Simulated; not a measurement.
# Angle-resolved view of trilayer T-MoS2

How far below the vacuum do the levels of trilayer T-MoS2 lie, and where along the normal do they sit?

Method: DFT, LDA, plane-wave PAW, default files, scalar-relativistic.

The database entry behind the starting cell has ideal inner coordinates that were not refined, so it need not match the best structure at ambient conditions.

## (1) The starting structure

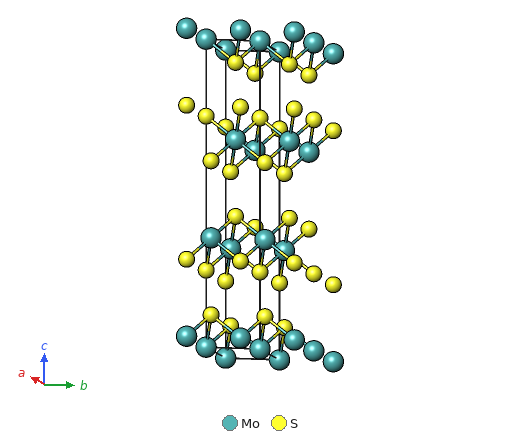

The starting structure, seen from a free direction (molybdenum teal, sulfur yellow). 2×2×1 cells are drawn. This picture shows the conventional cell, with its axes. Bonds to atoms that aren't drawn are left out. Some periodic images of atoms are drawn too.

## (2) The crystal that the slab is cut from

The crystal itself, as given and without relaxation, is the reference for what the surface changes.

File input.yaml:

```yaml
crystal:
  lattice:
    - [1.5855, 0.9153888518, 6.1149966667]
    - [-1.5855, 0.9153888518, 6.1149966667]
    - [0.0, -1.8307777036, 6.1149966667]
  atoms:
    - { symbol: Mo, position: [0.0, 0.0, 0.0] }
    - { symbol: S, position: [0.25, 0.25, 0.25] }
    - { symbol: S, position: [0.75, 0.75, 0.75] }
kpoints:
  mp_grid: { grid: [10, 10, 10] }
scf:
  occupations: { method: fermi_dirac, width: 0.02 }
  n_extra_bands: 12
hamiltonian:
  xc: lda
  pseudopotentials: { kind: paw }
output:
  forces: true
  stress: true
  efg: { contact_densities: true }
  dos:
    projected: true
    de: 0.05
    e_range: [-30, 12]
    nscf_kmesh: { grid: [14, 14, 14] }
```

On the command line:

```bash
$ dft run input.yaml --threads 4 --pin off --max-ram 8192MiB --backend cpu --events-out ev --progress --plain --runs-dir out
```

Numbers of over 12 decimals in the logs are rounded to 6 here.

Log:

```text
basis.fft_grid_basis auto: the FFT boxes are laid along the combinations [[1, 0, -1], [0, 1, -1], [0, 0, 1]] of the cell's own vectors, 3.171, 3.171 and 6.383 Å long. The dense box has 24×24×45 points. Along the cell's own vectors, as sized, it would have 45×45×45, 3.52 times as many. Of the 12 symmetry operations that the crystal satisfies within crystal.symmetry.tolerance (time reversal apart; of a slab, those that [...]
scf.n_extra_bands = 12 over 13 filled bands (N_el = 26.0): the run solves 25 bands
Mo: output.efg is read without spin–orbit coupling, which moves field gradients at and beside such atoms by some per cent and up to a factor of two; PAW files take it under magnetization.noncollinear and magnetization.spin_orbit
Engine: dft, aarch64-unknown-linux-gnu
Pseudopotentials: kind: paw
Pseudopotential: Mo, paw, valence charge 14, recommended cutoff 420 eV (normal), Mo.paw
Pseudopotential: S, paw, valence charge 6, recommended cutoff 420 eV (normal), S.paw
Functional definition: SPW92
  exchange = slater_x
  correlation = pw_c
Crystal: 3 atoms, lattice volume = 53.250 Å³
Basis set: ecut = 420 eV, 1023 PW (Γ), FFT grids on a1−a3, a2−a3, a3
Bands: 25, of which v1, the nominal top of the filled ones, is band 13 counted from 1 (12 counted from 0)
Symmetry: 12 space group operations
Space group: R-3m (ITA 166), of the structure as read, at distance tolerance 3.8e-5 Å
k-points: 116 of 1000
Non-local potential: Mo, projectors of the file, l = 0: 3, l = 1: 2, l = 2: 2, l = 3: 1
Non-local potential: S, projectors of the file, l = 0: 2, l = 1: 2, l = 2: 2
PAW form: soft (Blöchl's): semilocal exchange-correlation on the pseudo side does not see the compensation charge
PAW frozen core: Mo, regenerated for the run's functional, and the local potential with it (the file was generated under x = pbe(κ = 0.804, μ = 0.219515), c = pbe(β = 0.066725))
PAW frozen core: S, regenerated for the run's functional, and the local potential with it (the file was generated under x = pbe(κ = 0.804, μ = 0.219515), c = pbe(β = 0.066725))
PAW one-centre angular grid: Mo, 590 points (default); XC on 64 Gauss nodes
PAW one-centre angular grid: S, 110 points (default); XC on 64 Gauss nodes
Initial density: superposition of atomic densities (neutral atoms: chi_scale 0, normalization atom), corrected by the library's trained network
Initial wavefunctions: pseudopotential atomic-orbital guess
Functional: x = slater, c = lda
SCF iter   1: F=—  HF=-6584.045373 eV  |F-HF|=—  |Δ(HF+E_count)|=         —  Δρ=7.44e-3  dr2=1.56e-2  ethr=1.77e-3  ⟨swp⟩=6.3  Hψ=15825  notcnv=0  defer=112
preconditioner: auto → LDOS  [metal: Δε(μ)=0.004 eV  Ē_g=13.184 eV  σ=0.020 eV  W_gap=0.05  n_scr=16 (ndim 8)  ℏωp=21.6 eV  f_vac=0.014  D(μ)=0.71/eV (n_scr^D=2)  β→1.0]
SCF iter   2: F=—  HF=-6584.043479 eV  |F-HF|=—  |Δ(HF+E_count)|=   1.89e-3  Δρ=2.69e-3  dr2=7.28e-3  ethr=5.98e-5  ⟨swp⟩=2.1  Hψ=5807  notcnv=0  defer=619
SCF iter   3: F=—  HF=-6584.041667 eV  |F-HF|=—  |Δ(HF+E_count)|=   1.81e-3  Δρ=6.52e-4  dr2=8.24e-4  ethr=2.80e-5  ⟨swp⟩=2.3  Hψ=3992  notcnv=0  defer=619
SCF iter   4: F=—  HF=-6584.041483 eV  |F-HF|=—  |Δ(HF+E_count)|=   1.84e-4  Δρ=1.99e-4  dr2=1.73e-5  ethr=3.17e-6  ⟨swp⟩=2.1  Hψ=2950  notcnv=0  defer=619
SCF iter   5: F=—  HF=-6584.041477 eV  |F-HF|=—  |Δ(HF+E_count)|=   6.21e-6  Δρ=4.01e-5  dr2=1.27e-6  ethr=6.67e-8  ⟨swp⟩=2.3  Hψ=3460  notcnv=0  defer=619
SCF iter   6: F=-6584.041477 eV  HF=-6584.041477 eV  |F-HF|=6.06e-9  |Δ(HF+E_count)|=   1.60e-7  Δρ=9.10e-6  dr2=3.70e-8  ethr=3.85e-10  ⟨swp⟩=8.3  Hψ=15040  notcnv=0
SCF 1 converged in 6 iterations: F = -6584.041477 eV  dr2 = 3.70e-8
  greatest PAW one-centre occupation: 0.999 electrons in one spin orbital (limit 2), on the Mo atom at site 0 (counted from 0), in its partial waves of l = 0
NSCF: frozen V_eff on 288 k-points
SCF converged after 6 iterations
Free energy (F): -6584.041477 eV
Harris-Foulkes:  -6584.041477 eV  (|F-HF|=6.06e-9)
Internal energy: -6584.040534 eV  (E = F + TS)
E sigma→0 (E₀):  -6584.041005 eV
Entropy (-TS):   -0.000943 eV (-0.314 meV/atom)
Fermi energy:    11.007982 eV
--- Per-component energies (eV) ---
  E_band       = -160.202449
  E_kinetic    = 658.766336
  E_local      = -1986.736443  (includes V_loc(G=0)·N_el)
  E_nonlocal   = 206.652016
  E_hartree    = 762.560277
  E_xc         = -376.203794
  E_vxc        = -405.770185  (∫ρ·V_xc dr)
  E_paw        = -4226.917713  (= ΣΔE_a)
  E_vpaw       = -158.238968  (= ΣTr[D̂ρ^β])
  E_aug_tail   = 0.000025  (compensation charges beyond the density's cutoff)
  E_ewald      = -1622.940449
  E_core_change = 0.779211  (= ΣΔE_core)
  E_smearing   = -0.000943  (= −TS)
  E_closure    = 0.000000  (closes the sum)
  Σ components = -6584.041477   (vs F -6584.041477, Δ=0.00e0)
--- Forces (eV/Å), atoms counted from 1 ---
  atom   1  Mo     0.00000000     0.00000000     0.00000000
  atom   2  S      0.00000000    -0.00000000    -0.57174016
  atom   3  S     -0.00000000     0.00000000     0.57174016
  max |Σ_I F_I| component: 1.11e-16 eV/Å
--- Stress (GPa, compression-positive) ---
       -1.488816       0.000000       0.000000
        0.000000      -1.488816      -0.000000
        0.000000      -0.000000       3.205134
  P = ⅓ Tr σ = 0.0758 GPa (0.758 kbar)
--- PAW observables at the nuclei: V_zz in 10²¹ V/m², potentials from the cell's mean, atoms counted from 1 ---
  atom   1  Mo V_zz =   -11.077720   η = 0.0000   by run symmetry: allowed
            electrostatic potential = -6351.474094 V   contact ρ = 592713.794974 e/Å³
  atom   2  S  V_zz =    -5.203916   η = 0.0000   by run symmetry: allowed
            electrostatic potential = -1636.954248 V   contact ρ = 19608.091297 e/Å³
  atom   3  S  V_zz =    -5.203916   η = 0.0000   by run symmetry: allowed
            electrostatic potential = -1636.954248 V   contact ρ = 19608.091297 e/Å³
--- Band table (eV; the first three rows and the last of 116) ---
  k-point 0: bands = [... 9 lower, 9.2222, 9.6842, 9.9003, 9.9003, 10.7373, 10.7373, 14.3449, 14.3449, ... 8 higher]
  k-point 1: bands = [... 9 lower, 8.9964, 9.3659, 9.4004, 9.8113, 10.9392, 11.2397, 13.8733, 14.2347, ... 8 higher]
  k-point 2: bands = [... 9 lower, 7.4192, 8.9256, 9.2740, 9.6194, 11.2796, 11.7340, 13.6665, 14.1249, ... 8 higher]
  k-point 115: bands = [... 9 lower, 7.0273, 9.9109, 9.9109, 10.6347, 10.6347, 10.9240, 14.4607, 14.4607, ... 8 higher]
```

The job ended after 6.9 s (4 threads of Arm Neoverse V1, shared host; peak memory 0.46 GiB; 25 s of CPU time).

In the SCF lines HF is the Harris–Foulkes energy and dr2 the Hartree energy of the density residual, in eV; the loop may stop once dr2 is under the threshold and the program's other checks hold. Hψ counts applications of the Hamiltonian.

Numbers from this step:

```
free energy                                    : -6584.0415 eV
energy at zero smearing                        : -6584.0410 eV
smearing term TS                               : 9.43e-4 eV
Fermi energy                                   : 11.01 eV
symmetry operations                            : 12
pressure                                       : 0.07583 GPa
zero of energy                                 : Fermi level
share of occupied states in no projected shell : 0.011 of the occupied states in the window
DOS at the Fermi level                         : 1.101 states/eV/cell
```

Recipe: projected DOS times atomic cross section and asymmetry factor (unpolarised light, 54.7° from the beam), occupied states only, Fermi edge at 77 K, a Lorentzian width of 0.2 eV growing by 0.03 eV per eV of binding energy, and a resolution of 0.1 eV. Curves are cut 10 eV under the photon energy, above any shell that the free atom's threshold puts out of reach, or at the lower edge of the window: 11.2 eV at 21.2 eV, 16.6 eV at 150 eV, 16.6 eV at 900 eV, 16.6 eV at 1486.7 eV and 16.6 eV at 8047.8 eV. Matrix elements of the solid and inelastic losses aren't modelled, nor non-dipole terms, which matter above 3 keV.

How the area divides among the shells (%):

```
shell  21.2 eV  150 eV  900 eV  1486.7 eV  8047.8 eV
Mo 5s      0.0     0.4     0.7        1.1        5.1
Mo 4d     72.7    22.7    46.9       43.3       17.1
 S 3s      0.0    21.5    26.8       34.0       68.1
 S 3p     27.2    55.3    25.5       21.3        9.3
```

At the Fermi level the DOS is 1.10 states/eV a cell, and on the broadened curves S 3p holds 50 % of the total there.

## (3) Relaxing the atoms

System of this step: MoS2. The cell holds 9 atoms: 6 S and 3 Mo. Cell: a = 3.171 Å, b = 3.171 Å, c = 30.287 Å, α = 90.0°, β = 90.0°, γ = 120.0°. It derives from MoS2. How the cell was made: sheets cut from a layered crystal; 3 sheets. Regions: L1, 1 atom (1 S); L2, 1 atom (1 Mo); L3, 1 atom (1 S); mid, 1 atom (1 Mo); rest, 5 atoms (4 S and 1 Mo). Vacuum lies along c.

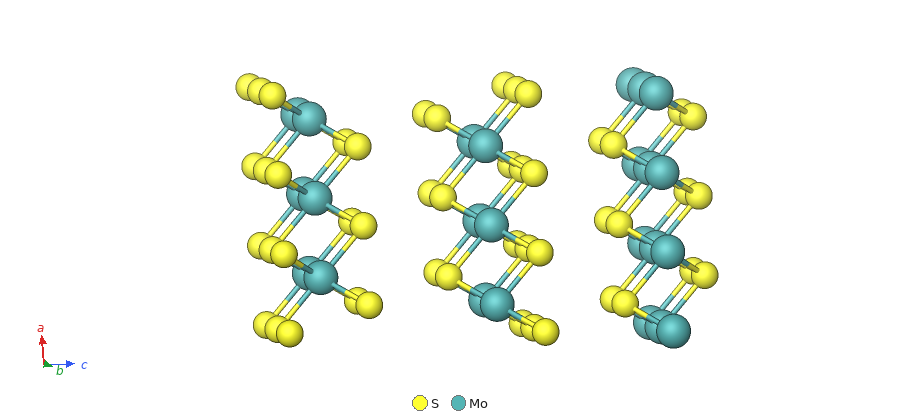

The cell of this step (sulfur yellow, molybdenum teal). Bonds to atoms that aren't drawn are left out. 3×2×1 cells are drawn. Some periodic images of atoms are drawn too.

Levels and vacuum steps follow bond lengths, so the atoms are relaxed first. A dispersion term is on, which sets the spacing of the sheets. Its parameters are those fitted for PBE, a rough choice beside LDA, which binds strongly by itself.

File input.yaml:

```yaml
crystal:
  lattice:
    - [3.171, 0.0, 0.0]
    - [-1.5855, 2.746166555, 0.0]
    - [0.0, 0.0, 30.2874916668]
  atoms:
    - { symbol: S, position: [0.666666667, 0.333333333, 0.752373023] }
    - { symbol: Mo, position: [0.0, 0.0, 0.701898418] }
    - { symbol: S, position: [0.333333333, 0.666666667, 0.651423814] }
    - { symbol: S, position: [0.0, 0.0, 0.550474605] }
    - { symbol: Mo, position: [0.333333333, 0.666666667, 0.5] }
    - { symbol: S, position: [0.666666667, 0.333333333, 0.449525395] }
    - { symbol: S, position: [0.333333333, 0.666666667, 0.348576186] }
    - { symbol: Mo, position: [0.666666667, 0.333333333, 0.298101582] }
    - { symbol: S, position: [0.0, 0.0, 0.247626977] }
kpoints:
  mp_grid: { grid: [12, 12, 1] }
scf:
  occupations: { method: fermi_dirac, width: 0.02 }
  n_extra_bands: 9
hamiltonian:
  xc: lda
  pseudopotentials: { kind: paw }
  dispersion: d3bj
output:
  forces: true
  write_potential: true
  volumetric_format: []
relax:
  f_tol: 0.03
  max_steps: 45
```

Log:

```text
Warning: the engine holds no damping parameters fitted to this dispersion correction and functional, so the run takes those fitted to pbe (hamiltonian.dispersion, under Limitations)
[...]
Crystal: 9 atoms, lattice volume = 263.746 Å³
Basis set: ecut = 420 eV, 5141 PW (Γ)
Bands: 48, of which v1, the nominal top of the filled ones, is band 39 counted from 1 (38 counted from 0)
Symmetry: 12 space group operations
[...]
k-points: 19 of 144
[...]
SCF iter   1: F=—  HF=-19755.447599 eV  |F-HF|=—  |Δ(HF+E_count)|=         —  Δρ=6.25e-3  dr2=1.08e-1  ethr=1.77e-3  ⟨swp⟩=10.2  Hψ=4629  notcnv=0
[...]
SCF iter   6: F=-19755.432942 eV  HF=-19755.432942 eV  |F-HF|=1.75e-7  |Δ(HF+E_count)|=   4.81e-7  Δρ=8.88e-6  dr2=3.38e-7  ethr=3.23e-9  ⟨swp⟩=10.2  Hψ=7940  notcnv=0
SCF 1 converged in 6 iterations: F = -19755.432942 eV  dr2 = 3.38e-7
[...]
relax step   1: F+E_penalty+E_count = -19755.43294151 eV  Δ(F+E_penalty+E_count) = +0.000e0 eV  max|allowed force component| = 6.217e-1 eV/Å  Δτ_max = 0.0000 Å  (6 SCF iters, dr2 threshold 2.25e-5 eV, accepted)
[...]
iter 1 solved again at ethr=6.17e-4 eV; its pass at ethr=3.10e-3 eV (dr2=4.81e-1 eV) is discarded
[...]
SCF iter   6: F=-19755.587366 eV  HF=-19755.587367 eV  |F-HF|=1.29e-6  |Δ(HF+E_count)|=   3.70e-6  Δρ=1.83e-5  dr2=1.91e-6  ethr=3.10e-8  ⟨swp⟩=12.9  Hψ=9245  notcnv=0
SCF 2 converged in 6 iterations: F = -19755.587366 eV  dr2 = 1.91e-6
  Residual-converged pass: ⟨swp⟩=1.0  Hψ=988  notcnv=0  max |occ|·‖R‖ = 7.0e-9 eV (tolerance 1.0e-8 eV)  dr2=1.91e-6  dr2_onsite=1.51e-8  max |Δocc| = 1.9e-10
[...]
relax step   2: F+E_penalty+E_count = -19755.58736563 eV  Δ(F+E_penalty+E_count) = -1.544e-1 eV  max|allowed force component| = 1.798e-1 eV/Å  Δτ_max = 0.1942 Å  (6 SCF iters, dr2 threshold 2.42e-5 eV, accepted)
[...]
SCF iter   6: F=-19755.686180 eV  HF=-19755.686180 eV  |F-HF|=1.05e-7  |Δ(HF+E_count)|=   3.19e-6  Δρ=1.54e-5  dr2=6.84e-7  ethr=2.59e-9  ⟨swp⟩=11.2  Hψ=8700  notcnv=0
SCF 3 converged in 6 iterations: F = -19755.686180 eV  dr2 = 6.84e-7
relax step   3: F+E_penalty+E_count = -19755.68618001 eV  Δ(F+E_penalty+E_count) = -9.881e-2 eV  max|allowed force component| = 1.053e-1 eV/Å  Δτ_max = 0.1948 Å  (6 SCF iters, dr2 threshold 2.02e-6 eV, accepted)
[...]
relax step   4: F+E_penalty+E_count = -19755.72544005 eV  Δ(F+E_penalty+E_count) = -3.926e-2 eV  max|allowed force component| = 5.177e-2 eV/Å  Δτ_max = 0.1941 Å  (7 SCF iters, dr2 threshold 9.27e-7 eV, accepted)
SCF iter   1: F=—  HF=-19755.726147 eV  |F-HF|=—  |Δ(HF+E_count)|=         —  Δρ=6.46e-4  dr2=8.77e-4  ethr=1.31e-5  ⟨swp⟩=2.5  Hψ=1895  notcnv=0  defer=43
[...]
SCF iter   5: F=-19755.725824 eV  HF=-19755.725824 eV  |F-HF|=3.90e-8  |Δ(HF+E_count)|=   8.85e-8  Δρ=3.10e-6  dr2=5.39e-8  ethr=1.28e-10  ⟨swp⟩=11.5  Hψ=7562  notcnv=0
SCF 5 converged in 5 iterations: F = -19755.725824 eV  dr2 = 5.39e-8
relax step   5: F+E_penalty+E_count = -19755.72582384 eV  Δ(F+E_penalty+E_count) = -3.838e-4 eV  max|allowed force component| = 2.398e-3 eV/Å  Δτ_max = 0.0088 Å  (5 SCF iters, accepted)
NSCF: frozen V_eff on 19 k-points
the band table was solved once a step of the walk had ended and its energy, with any forces and stress, was formed, with the checks that follow a solve (4490 applications of the Hamiltonian). They found nothing against the state; the energy, forces and stress were not computed again (output.eigenvalues in the input reference)
WARN: The output density's exchange-correlation potential varies sharply where the density is thin. Do not read a vacuum level from v_tot or v_xc, or from such a field of the output density. On a cell that repeats whose density bears no net charge and no dipole along the vacuum's axis use v_es (v_loc + v_h of the components); under efield.dipole_correction with no amplitude use v_es + v_field, which holds any externa [...]
SCF converged after 5 iterations
Free energy (F): -19755.725824 eV
[...]
Internal energy: -19755.721224 eV  (E = F + TS)
E sigma→0 (E₀):  -19755.723524 eV
Entropy (-TS):   -0.004600 eV (-0.511 meV/atom)
Fermi energy:    4.506555 eV
[...]
--- Forces (eV/Å), atoms counted from 1 ---
  atom   1  S      0.00000000    -0.00000000     0.00112662
  atom   2  Mo     0.00000000    -0.00000000     0.00239822
  atom   3  S      0.00000000    -0.00000000     0.00089062
  atom   4  S     -0.00000000     0.00000000     0.00073809
  atom   5  Mo     0.00000000     0.00000000     0.00000000
  atom   6  S     -0.00000000    -0.00000000    -0.00073809
  atom   7  S      0.00000000     0.00000000    -0.00089062
  atom   8  Mo     0.00000000     0.00000000    -0.00239822
  atom   9  S      0.00000000     0.00000000    -0.00112662
  max |Σ_I F_I| component: 2.89e-18 eV/Å
--- Band table (eV; the first three rows and the last of 19) ---
  k-point 0: bands = [... 35 lower, 3.5855, 3.5855, 4.1244, 4.1244, 4.2751, 4.2751, 4.3739, 4.3946, ... 5 higher]
  k-point 1: bands = [... 35 lower, 3.2131, 3.4546, 3.9313, 3.9948, 4.5417, 4.5569, 4.6678, 4.7865, ... 5 higher]
  k-point 2: bands = [... 35 lower, 2.9624, 3.3535, 3.5449, 3.7094, 4.7588, 4.9704, 5.0950, 5.1127, ... 5 higher]
  k-point 18: bands = [... 35 lower, 1.5297, 4.6797, 4.6797, 5.0510, 5.1024, 5.2866, 5.2866, 5.3253, ... 5 higher]
--- Relaxed structure (5 steps of the walk, 5 accepted, 0 SCFs on fresh bases) ---
  F+E_penalty+E_count = -19755.72582384 eV   max|allowed force component| = 2.398e-3 eV/Å
  atoms:
    - { symbol: S, position: [0.666667, 0.333333, 0.735564] }
    - { symbol: Mo, position: [-1.235377514034821e-17, 0, 0.684424] }
    - { symbol: S, position: [0.333333, 0.666667, 0.633148] }
    - { symbol: S, position: [4.995983045867597e-19, 0, 0.551181] }
    - { symbol: Mo, position: [0.333333, 0.666667, 0.5] }
    - { symbol: S, position: [0.666667, 0.333333, 0.448819] }
    - { symbol: S, position: [0.333333, 0.666667, 0.366852] }
    - { symbol: Mo, position: [0.666667, 0.333333, 0.315576] }
    - { symbol: S, position: [1.1882978288593303e-17, 0, 0.264436] }
```

Elapsed: 26 s, on 4 threads; peak memory 0.71 GiB; 1.7 min of CPU time.

Relaxation path:

```
step  energy less that of the first step (eV)  largest force component (eV/Å)
   1                                   0.0000                          0.6217
   2                                  -0.1544                          0.1798
   3                                  -0.2532                          0.1053
   4                                  -0.2925                          0.0518
   5                                  -0.2929                          0.0024
```

Forces are held to the 12 operations that the run works with; a distortion that breaks them can't arise in this run.

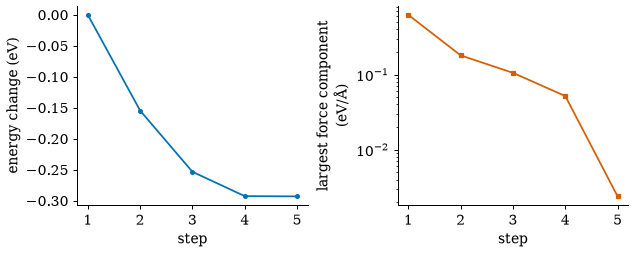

Energy and largest force along the relaxation.

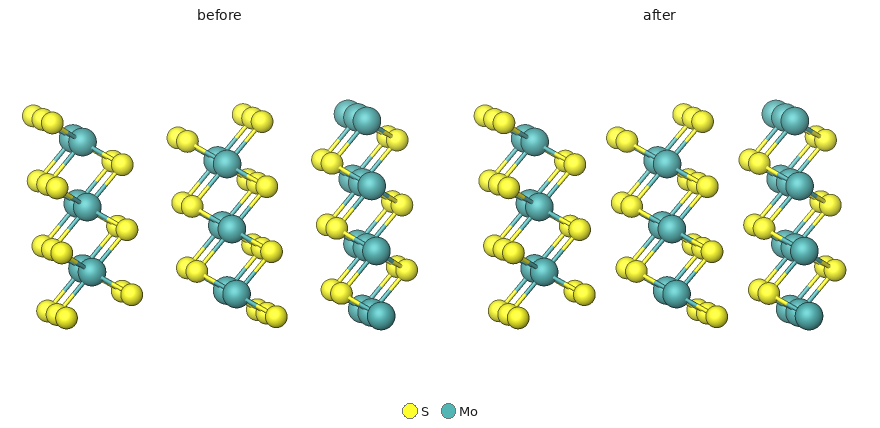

Before and after, at one scale. Bonds to atoms that aren't drawn are left out.

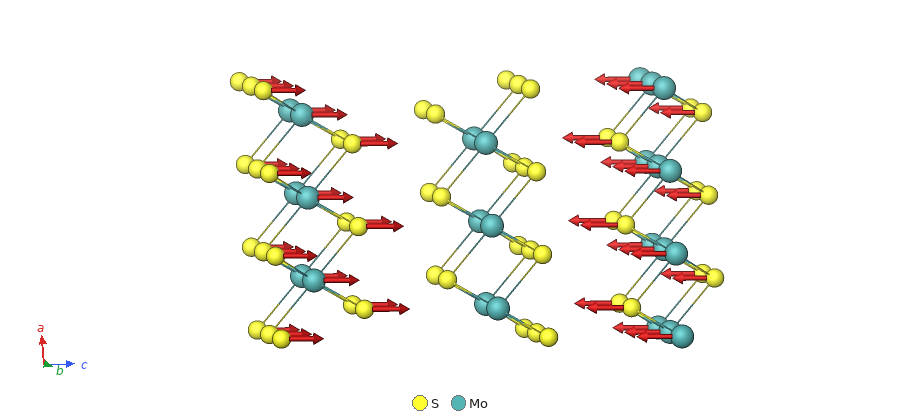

Displacements in the relaxation, exaggerated; the longest in the cell stands for 0.55 Å. Bonds to atoms that aren't drawn are left out. 3×2×1 cells are drawn. Some periodic images of atoms are drawn too.

The atoms that moved most (Å):

```
atom     dx     dy      dz  length
  S7  0.000  0.000   0.554   0.554
  S3  0.000  0.000  -0.554   0.554
 Mo8  0.000  0.000   0.529   0.529
 Mo2  0.000  0.000  -0.529   0.529
  S9  0.000  0.000   0.509   0.509
  S1  0.000  0.000  -0.509   0.509
  S6  0.000  0.000  -0.021   0.021
  S4  0.000  0.000   0.021   0.021
```

Numbers from this step:

* free energy: -19755.7258 eV
* energy at zero smearing: -19755.7235 eV
* smearing term TS: 0.004600 eV
* Fermi energy: 4.507 eV
* work function, upper face: 5.384 eV
* work function, lower face: 5.384 eV

The relaxation ends 33 meV an atom lower, with a largest force component of 0.0024 eV/Å.

(Continued in part 2 of 3.)

[Logs are printed without paths, hosts, clocks, repeated set-up lines and the standing remarks that a program may print on its own settings, such as how far it seeks lower states.]

[Hosts, paths, dates, database ids (printed as entryN), source tags and the programs' standing remarks are cut or masked in the printed files.]

[Maps of the electrostatic potential energy from the program leave out the sawtooth potential of an applied field or a dipole correction, so their vacuum need not be flat; work functions include it.]
